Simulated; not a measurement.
## A single-molecule junction: 4,4'-bipyridine, between Au (111) faces with pyramids

Wanted: the relaxed junction, T(E), conductance and thermopower.

The experiment to be reproduced. Break junctions of 4,4'-bipyridine on gold show two conductance states, at 1.6 × 10⁻⁴ and 6 × 10⁻⁴ G0 (Quek et al., Nat. Nanotechnol. (2009), arXiv:0901.1139).

Calculated with an electronic-structure code; DFT PBE, plane waves, PAW; relaxation of a junction, electrodes held but for their tips, in the first sound run; inputs show where later runs differ.

## 1. Set-up

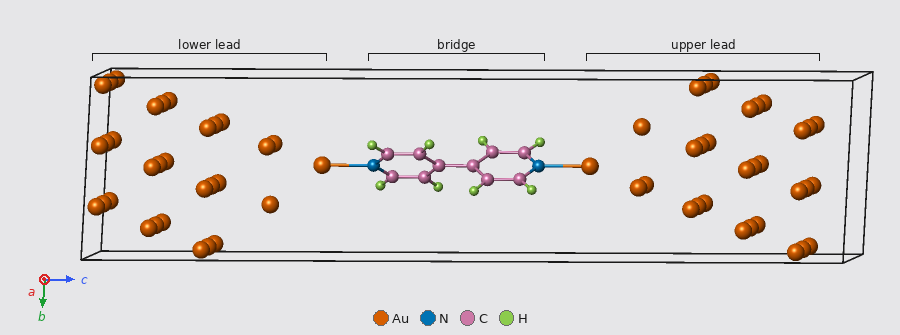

Start, viewed from the side, with the c axis across the page; gold orange, nitrogen blue, carbon pink, hydrogen green.

The cell holds 82 atoms: 62 Au, 2 N, 10 C and 8 H. Cell: a = 8.825 Å, b = 8.825 Å, c = 32.818 Å, α = 90.0°, β = 90.0°, γ = 60.0°. Electrodes: Au (111) 3x3 face with a four-atom pyramid; the apex atoms were set 11.538 Å apart; the free molecule is c1cc(-c2ccncc2)ccn1. Regions: lower lead, 31 atoms (31 Au); bridge, 20 atoms (2 N, 10 C and 8 H); upper lead, 31 atoms (31 Au). The structure is stacked along c, and the current runs across the ab planes.

## 2. Relaxation of the scattering region

The bridge and the electrodes' tips relax, while 54 atoms stay at the lead's spacing, so that the ends still repeat as a lead.

File input.yaml:

```yaml
crystal:
  lattice:
    - [8.8246926292, 0.0, 0.0]
    - [4.4123463146, 7.6424079975, 0.0]
    - [0.0, 0.0, 32.8176030935]
  atoms:
    - { symbol: Au, position: [0.722222222, 0.722222222, 0.0] }
    - { symbol: Au, position: [0.722222222, 0.055555556, 0.0] }
    - { symbol: Au, position: [0.722222222, 0.388888889, 0.0] }
    - { symbol: Au, position: [0.055555556, 0.722222222, 0.0] }
    - { symbol: Au, position: [0.055555556, 0.055555556, 0.0] }
    - { symbol: Au, position: [0.055555556, 0.388888889, 0.0] }
    - { symbol: Au, position: [0.388888889, 0.722222222, 0.0] }
    - { symbol: Au, position: [0.388888889, 0.055555556, 0.0] }
    - { symbol: Au, position: [0.388888889, 0.388888889, 0.0] }
    - { symbol: Au, position: [0.833333333, 0.833333333, 0.073185635] }
    - { symbol: Au, position: [0.833333333, 0.166666667, 0.073185635] }
    - { symbol: Au, position: [0.833333333, 0.5, 0.073185635] }
    - { symbol: Au, position: [0.166666667, 0.833333333, 0.073185635] }
    - { symbol: Au, position: [0.166666667, 0.166666667, 0.073185635] }
    - { symbol: Au, position: [0.166666667, 0.5, 0.073185635] }
    - { symbol: Au, position: [0.5, 0.833333333, 0.073185635] }
    - { symbol: Au, position: [0.5, 0.166666667, 0.073185635] }
    - { symbol: Au, position: [0.5, 0.5, 0.073185635] }
    - { symbol: Au, position: [0.944444444, 0.944444444, 0.14637127] }
    - { symbol: Au, position: [0.944444444, 0.277777778, 0.14637127] }
    - { symbol: Au, position: [0.944444444, 0.611111111, 0.14637127] }
    - { symbol: Au, position: [0.277777778, 0.944444444, 0.14637127] }
    - { symbol: Au, position: [0.277777778, 0.277777778, 0.14637127] }
    - { symbol: Au, position: [0.277777778, 0.611111111, 0.14637127] }
    - { symbol: Au, position: [0.611111111, 0.944444444, 0.14637127] }
    - { symbol: Au, position: [0.611111111, 0.277777778, 0.14637127] }
    - { symbol: Au, position: [0.611111111, 0.611111111, 0.14637127] }
    - { symbol: Au, position: [0.388888889, 0.388888889, 0.219556905] }
    - { symbol: Au, position: [0.722222222, 0.388888889, 0.219556905] }
    - { symbol: Au, position: [0.388888889, 0.722222222, 0.219556905] }
    - { symbol: Au, position: [0.5, 0.5, 0.287619545] }
    - { symbol: "N", position: [0.500000661, 0.499997952, 0.355110763] }
    - { symbol: C, position: [0.350070824, 0.56862764, 0.376711769] }
    - { symbol: C, position: [0.343456455, 0.571436543, 0.418929633] }
    - { symbol: C, position: [0.500001497, 0.499995894, 0.441003037] }
    - { symbol: C, position: [0.656546092, 0.428555989, 0.418929472] }
    - { symbol: C, position: [0.649930785, 0.431367015, 0.376711614] }
    - { symbol: C, position: [0.500001848, 0.499995996, 0.48581133] }
    - { symbol: C, position: [0.585106346, 0.571436611, 0.507884703] }
    - { symbol: C, position: [0.581300989, 0.568627721, 0.550102567] }
    - { symbol: "N", position: [0.500001045, 0.499997989, 0.571703602] }
    - { symbol: C, position: [0.418701791, 0.431366989, 0.550102785] }
    - { symbol: C, position: [0.414897217, 0.428556084, 0.507884927] }
    - { symbol: H, position: [0.231054721, 0.62353869, 0.358655431] }
    - { symbol: H, position: [0.21757933, 0.630255364, 0.434198367] }
    - { symbol: H, position: [0.782423514, 0.36973672, 0.434198033] }
    - { symbol: H, position: [0.768946576, 0.376457217, 0.358655125] }
    - { symbol: H, position: [0.652164829, 0.630255221, 0.492615992] }
    - { symbol: H, position: [0.645406145, 0.623538714, 0.568158886] }
    - { symbol: H, position: [0.354596138, 0.376457025, 0.568159329] }
    - { symbol: H, position: [0.347839007, 0.369736769, 0.4926164] }
    - { symbol: Au, position: [0.5, 0.5, 0.63919482] }
    - { symbol: Au, position: [0.611111111, 0.611111111, 0.70725746] }
    - { symbol: Au, position: [0.277777778, 0.611111111, 0.70725746] }
    - { symbol: Au, position: [0.611111111, 0.277777778, 0.70725746] }
    - { symbol: Au, position: [0.388888889, 0.388888889, 0.780443095] }
    - { symbol: Au, position: [0.388888889, 0.722222222, 0.780443095] }
    - { symbol: Au, position: [0.388888889, 0.055555556, 0.780443095] }
    - { symbol: Au, position: [0.722222222, 0.388888889, 0.780443095] }
    - { symbol: Au, position: [0.722222222, 0.722222222, 0.780443095] }
    - { symbol: Au, position: [0.722222222, 0.055555556, 0.780443095] }
    - { symbol: Au, position: [0.055555556, 0.388888889, 0.780443095] }
    - { symbol: Au, position: [0.055555556, 0.722222222, 0.780443095] }
    - { symbol: Au, position: [0.055555556, 0.055555556, 0.780443095] }
    - { symbol: Au, position: [0.5, 0.5, 0.85362873] }
    - { symbol: Au, position: [0.5, 0.833333333, 0.85362873] }
    - { symbol: Au, position: [0.5, 0.166666667, 0.85362873] }
    - { symbol: Au, position: [0.833333333, 0.5, 0.85362873] }
    - { symbol: Au, position: [0.833333333, 0.833333333, 0.85362873] }
    - { symbol: Au, position: [0.833333333, 0.166666667, 0.85362873] }
    - { symbol: Au, position: [0.166666667, 0.5, 0.85362873] }
    - { symbol: Au, position: [0.166666667, 0.833333333, 0.85362873] }
    - { symbol: Au, position: [0.166666667, 0.166666667, 0.85362873] }
    - { symbol: Au, position: [0.611111111, 0.611111111, 0.926814365] }
    - { symbol: Au, position: [0.611111111, 0.944444444, 0.926814365] }
    - { symbol: Au, position: [0.611111111, 0.277777778, 0.926814365] }
    - { symbol: Au, position: [0.944444444, 0.611111111, 0.926814365] }
    - { symbol: Au, position: [0.944444444, 0.944444444, 0.926814365] }
    - { symbol: Au, position: [0.944444444, 0.277777778, 0.926814365] }
    - { symbol: Au, position: [0.277777778, 0.611111111, 0.926814365] }
    - { symbol: Au, position: [0.277777778, 0.944444444, 0.926814365] }
    - { symbol: Au, position: [0.277777778, 0.277777778, 0.926814365] }
kpoints:
  mp_grid: { grid: [2, 2, 1] }
scf:
  occupations: { method: fermi_dirac, width: 0.1 }
hamiltonian:
  xc: pbe
relax:
  constraints:
    - { sites: [0, 1, 2, 3, 4, 5, 6, 7, 8, 9, 10, 11, 12, 13, 14, 15, 16, 17, 18, 19, 20, 21, 22, 23, 24, 25, 26, 55, 56, 57, 58, 59, 60, 61, 62, 63, 64, 65, 66, 67, 68, 69, 70, 71, 72, 73, 74, 75, 76, 77, 78, 79, 80, 81] }
  f_tol: 0.05
  max_steps: 35
```

Run with:

```sh
$ dft run input.yaml --threads 16 --pin off --max-ram 32768MiB --backend cpu --events-out ev --progress --plain --runs-dir out
```

Numbers of over 12 decimals in the logs are rounded to 6 here.

What it wrote:

```text
Warning: the atoms were moved onto the symmetric positions of the space group found under crystal.symmetry.tolerance 1.0e-5 (fractional; no operation is sought that the atoms, as they stand in a round, miss by more than twice it, and no atom is moved by as much as it), and the run uses the moved positions. Before a round's move an operation carried an atom to 5.16e-5 Å from where it should land, the largest such dist [...]
Engine: dft, aarch64-unknown-linux-gnu
Pseudopotentials: kind: paw
Pseudopotential: Au, paw, valence charge 19, recommended cutoff 420 eV (normal), Au.paw
Pseudopotential: N, paw, valence charge 5, recommended cutoff 420 eV (normal), N.paw
Pseudopotential: C, paw, valence charge 4, recommended cutoff 420 eV (normal), C.paw
Pseudopotential: H, paw, valence charge 1, recommended cutoff 420 eV (normal), H.paw
Functional definition: PBE
  parameter kappa = 0.804
  parameter beta = 0.066725
  exchange = pbe_x(kappa = kappa, mu = beta*pi^2/3)
  correlation = pbe_c(beta = beta)
Crystal: 82 atoms, lattice volume = 2213.282 Å³
Basis set: ecut = 420 eV, 43267 PW (Γ), exchange–correlation on 120×120×450 points (8 copies of the dense FFT grid, shifted against one another)
Bands: 742, of which v1, the nominal top of the filled ones, is band 618 counted from 1 (617 counted from 0)
Symmetry: 2 space group operations
Space group: C2 (ITA 5), of the structure as read, at distance tolerance 1.3e-4 Å
k-points: 3 of 4
Non-local potential: Au, projectors of the file, l = 0: 3, l = 1: 2, l = 2: 2, l = 3: 1
Non-local potential: N, projectors of the file, l = 0: 2, l = 1: 2, l = 2: 1
Non-local potential: C, projectors of the file, l = 0: 2, l = 1: 2, l = 2: 1
Non-local potential: H, projectors of the file, l = 0: 2, l = 1: 1
PAW form: soft (Blöchl's): semilocal exchange-correlation on the pseudo side does not see the compensation charge
PAW one-centre angular grid: Au, 590 points (default); XC on 64 Gauss nodes
PAW one-centre angular grid: N, 110 points (default); XC on 64 Gauss nodes
PAW one-centre angular grid: C, 110 points (default); XC on 64 Gauss nodes
PAW one-centre angular grid: H, 110 points (default); XC on 64 Gauss nodes
Initial density: superposition of atomic densities (neutral atoms: chi_scale 0, normalization atom), corrected by the library's trained network
Initial wavefunctions: pseudopotential atomic-orbital guess
Functional: x = pbe(κ = 0.804, μ = 0.219515), c = pbe(β = 0.066725)
SCF iter   1: F=—  HF=-818651.262584 eV  |F-HF|=—  |Δ(HF+E_count)|=         —  Δρ=3.77e-3  dr2=4.40e0  ethr=1.77e-3  ⟨swp⟩=6.0  Hψ=8017  notcnv=0  defer=200
preconditioner: auto → LDOS  [metal: Δε(μ)=0.037 eV  Ē_g=8.834 eV  σ=0.100 eV  W_gap=0.09  n_scr=588 (ndim 8)  ℏωp=21.5 eV  f_vac=0.398  D(μ)=35.48/eV (n_scr^D=190)  β→1.0]
SCF iter   2: F=—  HF=-818653.174305 eV  |F-HF|=—  |Δ(HF+E_count)|=    1.91e0  Δρ=1.35e-2  dr2=8.41e1  ethr=3.56e-4  ⟨swp⟩=2.0  Hψ=3773  notcnv=0  defer=262  recentre
SCF iter   3: F=—  HF=-818651.092294 eV  |F-HF|=—  |Δ(HF+E_count)|=    2.08e0  Δρ=2.54e-3  dr2=2.01e0  ethr=3.56e-4  ⟨swp⟩=2.3  Hψ=3799  notcnv=0  defer=240
SCF iter   4: F=—  HF=-818650.849858 eV  |F-HF|=—  |Δ(HF+E_count)|=   2.42e-1  Δρ=1.69e-3  dr2=7.28e-1  ethr=1.63e-4  ⟨swp⟩=2.0  Hψ=2589  notcnv=0  defer=243
SCF iter   5: F=—  HF=-818650.767797 eV  |F-HF|=—  |Δ(HF+E_count)|=   8.21e-2  Δρ=9.14e-4  dr2=3.91e-1  ethr=5.89e-5  ⟨swp⟩=2.0  Hψ=3137  notcnv=0  defer=243
SCF iter   6: F=—  HF=-818650.743898 eV  |F-HF|=—  |Δ(HF+E_count)|=   2.39e-2  Δρ=4.70e-4  dr2=1.09e-1  ethr=3.16e-5  ⟨swp⟩=1.3  Hψ=2563  notcnv=0  defer=245
SCF iter   7: F=—  HF=-818650.738690 eV  |F-HF|=—  |Δ(HF+E_count)|=   5.21e-3  Δρ=3.34e-4  dr2=1.94e-2  ethr=8.85e-6  ⟨swp⟩=1.3  Hψ=1970  notcnv=0  defer=245
SCF iter   8: F=—  HF=-818650.738600 eV  |F-HF|=—  |Δ(HF+E_count)|=   9.03e-5  Δρ=7.86e-5  dr2=1.67e-4  ethr=1.57e-6  ⟨swp⟩=2.0  Hψ=2390  notcnv=0  defer=246
SCF iter   9: F=-818650.738598 eV  HF=-818650.738626 eV  |F-HF|=2.83e-5  |Δ(HF+E_count)|=   2.65e-5  Δρ=2.36e-5  dr2=4.74e-5  ethr=5.06e-9  ⟨swp⟩=2.0  Hψ=7103  notcnv=0
SCF 1 converged in 9 iterations: F = -818650.738598 eV  dr2 = 4.74e-5
  greatest PAW one-centre occupation: 1.000 electrons in one spin orbital (limit 2), on the Au atom at site 59 (counted from 0), in its partial waves of l = 0
relax step   1: F+E_penalty+E_count = -818650.73859822 eV  Δ(F+E_penalty+E_count) = +0.000e0 eV  max|allowed force component| = 5.889e-1 eV/Å  Δτ_max = 0.0000 Å  (9 SCF iters, dr2 threshold 6.25e-5 eV, accepted)
[... from here on, the SCF cycles and remarks between the steps are left out ...]
relax step   2: F+E_penalty+E_count = -818651.07378366 eV  Δ(F+E_penalty+E_count) = -3.352e-1 eV  max|allowed force component| = 4.051e-1 eV/Å  Δτ_max = 0.1950 Å  (7 SCF iters, dr2 threshold 2.17e-5 eV, accepted)
relax step   3: F+E_penalty+E_count = -818651.19410389 eV  Δ(F+E_penalty+E_count) = -1.203e-1 eV  max|allowed force component| = 2.345e-1 eV/Å  Δτ_max = 0.0822 Å  (6 SCF iters, dr2 threshold 1.03e-5 eV, accepted)
relax step   4: F+E_penalty+E_count = -818651.20624190 eV  Δ(F+E_penalty+E_count) = -1.214e-2 eV  max|allowed force component| = 4.554e-1 eV/Å  Δτ_max = 0.1960 Å  (6 SCF iters, dr2 threshold 1.84e-5 eV, accepted)
[...]
E sigma→0 (E₀):  -818650.731032 eV
Entropy (-TS):   -1.106080 eV (-13.489 meV/atom)
Fermi energy:    8.305867 eV
--- Per-component energies (eV) ---
  E_band       = -27001.417589
  E_kinetic    = 38718.999948
  E_local      = -2147784.562500  (includes V_loc(G=0)·N_el)
  E_nonlocal   = 4994.305469
  E_hartree    = 1058726.476051
  E_xc         = -14761.322607
  E_vxc        = -17837.090553  (∫ρ·V_xc dr)
  E_paw        = -603077.822206  (= ΣΔE_a)
  E_vpaw       = -22546.100641  (= ΣTr[D̂ρ^β])
  E_aug_tail   = 0.076181  (compensation charges beyond the density's cutoff)
  E_ewald      = 844533.671674
  E_smearing   = -1.106080  (= −TS)
  E_closure    = -0.000000  (closes the sum)
  Σ components = -818651.284072   (vs F -818651.284072, Δ=0.00e0)
--- Forces (eV/Å), atoms counted from 1 ---
  atom   1  Au     0.01307008     0.00823574     0.02761806
  atom   2  Au     0.00052901    -0.01549933     0.02867618
  atom   3  Au     0.02424190    -0.01460203     0.04288688
  atom   4  Au    -0.01306238     0.00800075     0.02779042
  atom   5  Au     0.01096866     0.00607310     0.02009449
  atom   6  Au     0.00061485    -0.01274490     0.01930529
  atom   7  Au     0.00006254     0.02928878     0.04274966
  atom   8  Au    -0.01145452     0.00622679     0.02085436
  atom   9  Au    -0.02491068    -0.01394411     0.04286566
  atom  10  Au    -0.00023329     0.00044040    -0.13748482
  atom  11  Au    -0.04039920     0.02910342    -0.18114612
  atom  12  Au    -0.04552014     0.02014810    -0.18179732
  atom  13  Au     0.00441285    -0.04974942    -0.17992005
  atom  14  Au    -0.00054749     0.00153241     0.09379936
  atom  15  Au     0.04502748     0.02012537    -0.18089202
  atom  16  Au    -0.00418711    -0.04988586    -0.17962102
  atom  17  Au     0.04073603     0.02903676    -0.18089043
  atom  18  Au     0.00017706    -0.00055834    -0.23325639
  atom  19  Au    -0.05457746    -0.03318620     0.02590582
  atom  20  Au     0.09800488    -0.05688467     0.41777995
  atom  21  Au     0.00061885     0.06383853     0.02597453
  atom  22  Au     0.00034420     0.11507121     0.41414241
  atom  23  Au    -0.09892840    -0.05641544     0.41527873
  atom  24  Au    -0.52285813     0.30446726    -0.15060109
[...]
atom  75  Au     0.01096866    -0.00607310    -0.02009449
  atom  76  Au     0.00006254    -0.02928878    -0.04274966
  atom  77  Au     0.00061485     0.01274490    -0.01930529
  atom  78  Au    -0.01145452    -0.00622679    -0.02085436
  atom  79  Au     0.01307008    -0.00823574    -0.02761806
  atom  80  Au    -0.02491068     0.01394411    -0.04286566
  atom  81  Au     0.00052901     0.01549933    -0.02867618
  atom  82  Au    -0.01306238    -0.00800075    -0.02779042
  max |Σ_I F_I| component: 4.61e-5 eV/Å
--- Relaxed structure (9 steps of the walk, 9 accepted, 0 SCFs on fresh bases) ---
  F+E_penalty+E_count = -818651.28407172 eV   max|allowed force component| = 3.040e-2 eV/Å
  atoms:
    - { symbol: Au, position: [0.722222, 0.722222, 1.4024390053740002e-9] }
    - { symbol: Au, position: [0.722222, 0.055556, 1.4024390053740002e-9] }
    - { symbol: Au, position: [0.722222, 0.388888889, 1.4024390053740002e-9] }
    - { symbol: Au, position: [0.055556, 0.722222, 1.4024390053740002e-9] }
    - { symbol: Au, position: [0.055556, 0.055556, 1.4024390053740002e-9] }
    - { symbol: Au, position: [0.055556, 0.388888889, 1.4024390053740002e-9] }
    - { symbol: Au, position: [0.388889, 0.722222, 1.4024390053740002e-9] }
    - { symbol: Au, position: [0.388889, 0.055556, 1.4024390053740002e-9] }
    - { symbol: Au, position: [0.388889, 0.388888889, 1.4024390053740002e-9] }
    - { symbol: Au, position: [0.833333, 0.833333, 0.073186] }
    - { symbol: Au, position: [0.833333, 0.166667, 0.073186] }
    - { symbol: Au, position: [0.833333, 0.5, 0.073186] }
    - { symbol: Au, position: [0.166666667, 0.833333, 0.073186] }
    - { symbol: Au, position: [0.1666666665, 0.166667, 0.073186] }
    - { symbol: Au, position: [0.166667, 0.5, 0.073186] }
    - { symbol: Au, position: [0.500000, 0.833333, 0.073186] }
    - { symbol: Au, position: [0.500000, 0.166667, 0.073186] }
    - { symbol: Au, position: [0.5, 0.5, 0.073186] }
    - { symbol: Au, position: [0.9444444445, 0.944444, 0.146371] }
    - { symbol: Au, position: [0.944444, 0.277778, 0.146371] }
    - { symbol: Au, position: [0.9444444445, 0.611111, 0.146371] }
    - { symbol: Au, position: [0.277778, 0.944444, 0.146371] }
    - { symbol: Au, position: [0.277778, 0.277778, 0.146371] }
    - { symbol: Au, position: [0.277777778, 0.611111, 0.146371] }
[...]
- { symbol: N, position: [0.499181, 0.500257, 0.353205] }
    - { symbol: C, position: [0.357790, 0.526896, 0.375181] }
    - { symbol: C, position: [0.353031, 0.527264, 0.417505] }
    - { symbol: C, position: [0.499384, 0.500066, 0.440952] }
    - { symbol: C, position: [0.645623, 0.472985, 0.417474] }
    - { symbol: C, position: [0.640660, 0.473543, 0.375149] }
    - { symbol: C, position: [0.499450, 0.499934, 0.485862] }
    - { symbol: C, position: [0.618607, 0.527015, 0.509340] }
    - { symbol: C, position: [0.614203, 0.526457, 0.551666] }
    - { symbol: N, position: [0.499438, 0.499743, 0.573609] }
    - { symbol: C, position: [0.384687, 0.473104, 0.551633] }
    - { symbol: C, position: [0.380295, 0.472736, 0.509310] }
    - { symbol: H, position: [0.243528, 0.549687, 0.357561] }
    - { symbol: H, position: [0.231659, 0.553062, 0.432183] }
    - { symbol: H, position: [0.767087, 0.447055, 0.432127] }
    - { symbol: H, position: [0.754847, 0.450755, 0.357494] }
    - { symbol: H, position: [0.714142, 0.552945, 0.494687] }
    - { symbol: H, position: [0.705602, 0.549245, 0.569320] }
    - { symbol: H, position: [0.293215, 0.450313, 0.569254] }
    - { symbol: H, position: [0.284721, 0.446938, 0.494632] }
[...]
- { symbol: Au, position: [0.611111, 0.944444, 0.926814] }
    - { symbol: Au, position: [0.611111111, 0.277778, 0.926814] }
    - { symbol: Au, position: [0.9444444445, 0.611111, 0.926814] }
    - { symbol: Au, position: [0.9444444445, 0.944444, 0.926814] }
    - { symbol: Au, position: [0.944444, 0.277778, 0.926814] }
    - { symbol: Au, position: [0.277777778, 0.611111, 0.926814] }
    - { symbol: Au, position: [0.277778, 0.944444, 0.926814] }
    - { symbol: Au, position: [0.277778, 0.277778, 0.926814] }
[key lines of the parts left out:]
SCF converged after 7 iterations
Free energy (F): -818651.284072 eV
```

Elapsed: 9.3 min, on 16 threads of Arm Neoverse N1, shared host; peak memory 16 GiB; 2.3 h of CPU time.

[end of part 1 of 3]

[Logs are printed without paths, hosts, clocks, repeated set-up lines and the standing remarks that a program may print on its own settings, such as how far it seeks lower states.]

[Hosts, paths, dates, database ids (printed as entryN), source tags and the programs' standing remarks are cut or masked in the printed files.]
